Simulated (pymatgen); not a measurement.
# EuAl₄: X-ray powder diffraction

EuAl₄, tetragonal, space group I4/mmm (No. 139), a = 4.336 Å and c = 11.192 Å (computed by DFT). The X-ray powder pattern was calculated from the crystal structure from 5° to 90° for Cu Kα₁ radiation (1.5406 Å) (kinematic theory, neutral, spherical atoms, B factors of 0.5 to 0.9 Å²). Only the 25 strongest lines are included.

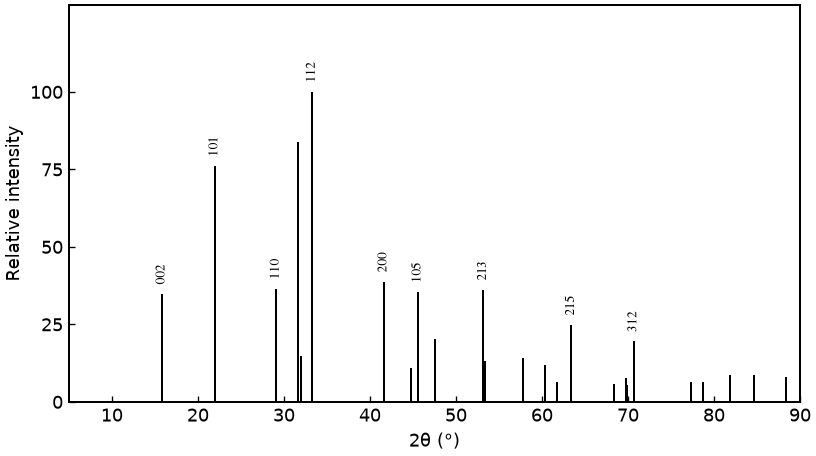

The highest line, (112), stands at 2θ = 33.29° (d = 2.689 Å). The next strongest, (103) at 31.61°, reaches 84 % of it. No line with an odd h + k + l appears, since the cell is body-centred. The first line, (002) at 15.82°, comes from the widest-spaced planes that reflect noticeably, 5.596 Å apart. Beyond 56° no line exceeds 25 %; atomic scattering factors for X-rays fall with angle.

Run time: 1.2 s on 1 thread of Arm Neoverse V2, shared host (pymatgen, X-ray powder pattern, EuAl4).
